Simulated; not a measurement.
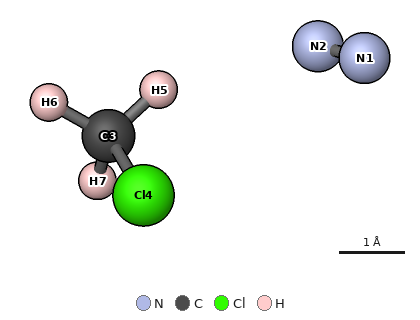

The input geometry (ball-and-stick view, seen at a tilt; atoms are numbered from 1 in the order of the input). Bond lengths as drawn: C–Cl 1.77 Å, C–H 1.09 Å and N–N 1.09 Å.

## Single-point calculation of CH3ClN2

System: CH3ClN2.
Method: RHF-CCSD(T), frozen core/def2-SVP.

The geometry is a complex of two molecules. The geometry comes from this level: PBE0-D4/def2-TZVP.

### The input
```yaml
crystal:
  periodic: [false, false, false]
  atoms:
    - {symbol: N, position_ang: [0.675650, -0.005154, -3.212929]}
    - {symbol: N, position_ang: [-0.111722, -0.101072, -2.466425]}
    - {symbol: C, position_ang: [-0.254829, 0.006621, 1.171474]}
    - {symbol: Cl, position_ang: [1.456627, 0.182231, 0.739785]}
    - {symbol: H, position_ang: [-0.829289, -0.128520, 0.258251]}
    - {symbol: H, position_ang: [-0.574980, 0.906620, 1.691030]}
    - {symbol: H, position_ang: [-0.361457, -0.860626, 1.818712]}
basis:
  gaussian: {orbitals: def2-SVP}
correlation: {method: ccsd_t}
```

Run on 4 threads of Arm Neoverse V1, 23 GiB of memory available, shared host.

Run as:
```bash
dft run in.yaml --threads 4 --pin off --events-out ev --progress --plain --max-ram 9574MiB
```

### Output
```
Functional definition: HF
  name "HF"
  cite "Fock, Z. Phys. 61, 126 (1930) doi:10.1007/BF01340294"
  parent pbe
  exchange = exact_x
  correlation = 0
747 factors; integrals over basis functions are off by at most 1.2e-3 eV
mean field evaluation 1: about -16537.7964 eV, gradient 1.6e1 eV
mean field evaluation 2: about -16537.9912 eV, gradient 1.6e1 eV
mean field evaluation 4: about -16538.7739 eV, gradient 9.7e-1 eV
mean field evaluation 8: about -16538.7769 eV, gradient 2.2e-5 eV
mean field evaluation 16: about -16538.7735 eV, gradient 1.2e0 eV
mean field -16538.77694713 eV, -607.7888424214 hartree, gradient 2.7e-6 eV, S^2 0.000000; 0 other end points of the search recorded, 0 dependent functions left out
8 core orbitals not correlated: weight in the atoms' cores, before any rotation towards them, 1.000 or more for the frozen orbitals, at most 0.000 for the correlated occupied ones
reference -16538.77694713 eV, -607.7888424214 hartree; 12, 12 occupied and 55, 55 virtual orbitals, 747 factors
second order -16.09543899 eV of doubles, -0.00000000 eV of singles
cycle   1  -16.37229697 eV  change   -2.8e-1 eV  update   9.3e-2
cycle   2  -16.86732963 eV  change   -5.0e-1 eV  update   2.7e-2
cycle   3  -16.96266231 eV  change   -9.5e-2 eV  update   1.1e-2
cycle   4  -16.97132791 eV  change   -8.7e-3 eV  update   2.9e-3
cycle   5  -16.97269742 eV  change   -1.4e-3 eV  update   6.9e-4
cycle   6  -16.97281402 eV  change   -1.2e-4 eV  update   1.7e-4
cycle   7  -16.97289126 eV  change   -7.7e-5 eV  update   5.7e-5
cycle   8  -16.97291690 eV  change   -2.6e-5 eV  update   1.9e-5
perturbative correction -0.51550794 eV, -0.0189445675 hartree
Total energy: -16556.26537198 eV, -608.4315301804 hartree
```

### Key numbers

```csv
quantity,value
outcome,converged
total energy,−16556.2654 eV
mean-field energy,−16538.7769 eV
CCSD correlation,−16.9729 eV
(T) correction,−0.5155 eV
T1 diagnostic,0.010
SCF solution under orbital rotations,stable
wall time,1.2 s (CPU time 4.2 s)
peak memory,0.43 GiB
```
